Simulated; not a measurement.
**CHAl (singlet): inputs that go wrong at distance Al1–H3 = 1.276 Å**

2 inputs are run for CHAl (singlet) as typed; the log has to tell whether the result can be used and what must change.

Program: an electronic-structure code, Gaussian basis. Level of theory: the settings change from run to run. These are calculated values, not measurements.

17 further runs of the same task are left out: 2 for a mislabelled method, 11 that didn't finish, 4 set aside as unsound or not needed.

## Step 1: What is computed

The geometry derives from a PBE0/def2-TZVP stationary point (not a proven minimum). One bond is set to the value named and the two fragments are kept rigid.

3 atoms, charge 0, spin multiplicity 1.

Atoms are counted from 1 here; the program's logs count them from 0.

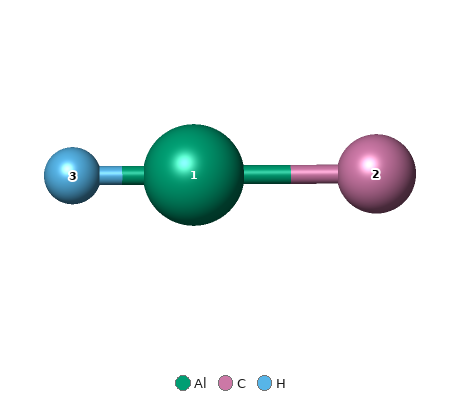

The structure; aluminium teal, carbon pink, hydrogen blue; atoms are numbered from 1 in the order of the file.

## Step 2: Attempt 1

in.yaml

```yaml
crystal:
  periodic: [false, false, false]
  atoms:
    - {symbol: Al, position_ang: [0.000000, 0.000000, 0.215843]}
    - {symbol: C, position_ang: [0.000000, 0.000000, -1.707686]}
    - {symbol: H, position_ang: [0.000000, 0.000000, 1.491843]}
basis:
  gaussian: {orbitals: 6-31G}
correlation: {method: sc_nevpt2, electrons: outside_noble_gas, active_space: {window: {electrons: 2, orbitals: 2}, places: [1, 2]}}
scf: {lower_state_search: off}
```

Started as:

```console
$ dft run in.yaml --threads 1 --pin off --events-out ev --progress --plain --max-ram 2393MiB
```

The program printed:

```text
Error: invalid value for `correlation.active_space`: name one of window, places and ras
```

It took 0.03 s on 1 thread of Arm Neoverse V2, shared host.

Diagnosis: The run was refused. The active space is defined twice. Fix: keep one definition.

## Step 3: Attempt 2

in.yaml

```yaml
crystal:
  periodic: [false, false, false]
  atoms:
    - {symbol: Al, position_ang: [0.000000, 0.000000, 0.215843]}
    - {symbol: C, position_ang: [0.000000, 0.000000, -1.707686]}
    - {symbol: H, position_ang: [0.000000, 0.000000, 1.491843]}
basis:
  gaussian: {orbitals: 6-31G}
magnetization: {spin_polarized: false, initial_magnetization: 4}
hamiltonian: {pseudopotentials: {relativity: none}}
correlation: {method: fic_nevpt4_sd, electrons: outside_noble_gas, active_space: {window: {electrons: 4, orbitals: 4}}}
```

The command is unchanged.

The program printed:

```text
Functional definition: HF
  name "HF"
  cite "Fock, Z. Phys. 61, 126 (1930) doi:10.1007/BF01340294"
  parent pbe
  exchange = exact_x
  correlation = 0
297 factors; integrals over basis functions are off by at most 1.6e-4 eV
mean field evaluation 1: about -7618.7180 eV, gradient 7.5e0 eV
mean field evaluation 2: about -7618.7241 eV, gradient 7.5e0 eV
mean field evaluation 4: about -7619.7650 eV, gradient 1.7e0 eV
mean field evaluation 8: about -7619.8584 eV, gradient 1.1e-1 eV
mean field evaluation 16: about -7619.9682 eV, gradient 7.9e-1 eV
mean field evaluation 32: about -7618.7180 eV, gradient 7.5e0 eV
mean field evaluation 64: about -7619.8585 eV, gradient 1.6e-6 eV
mean field -7620.82322668 eV, -280.0600880009 hartree, gradient 2.5e-6 eV, S^2 6.000000; 10 other end points of the search recorded, 0 dependent functions left out
reference -7620.82322668 eV, -280.0600880009 hartree; 12, 8 occupied and 12, 16 virtual orbitals, 297 factors
state -7620.82322668 eV, -280.0600880009 hartree
state -7620.82322668 eV, -280.0600880009 hartree; corrected -7622.73855981 eV, -280.1304751951 hartree
Total energy: -7622.73855981 eV, -280.1304751951 hartree
```

Wall time 0.6 s (1 thread of Arm Neoverse V2, shared host).

Diagnosis: The run converged, which proves nothing about the input. Far too many unpaired electrons are asked for. Its energy belongs to the state of multiplicity 5, not to the singlet that was meant. Fix: set initial_magnetization to that of the wanted state.

## Step 4: Summary

```csv
attempt,level,ended,cause,time
1,"NEVPT2(2,2)/6-31G",refused,the active space is defined twice,0.03 s
2,"NEVPT4(SD)(4,4)/6-31G",converged,far too many unpaired electrons are asked for,0.6 s
```

1 refused, 1 converged. The input that converges on a wrong geometry or spin is the dangerous one: no error points at it, so geometry and ⟨S²⟩ have to be checked.
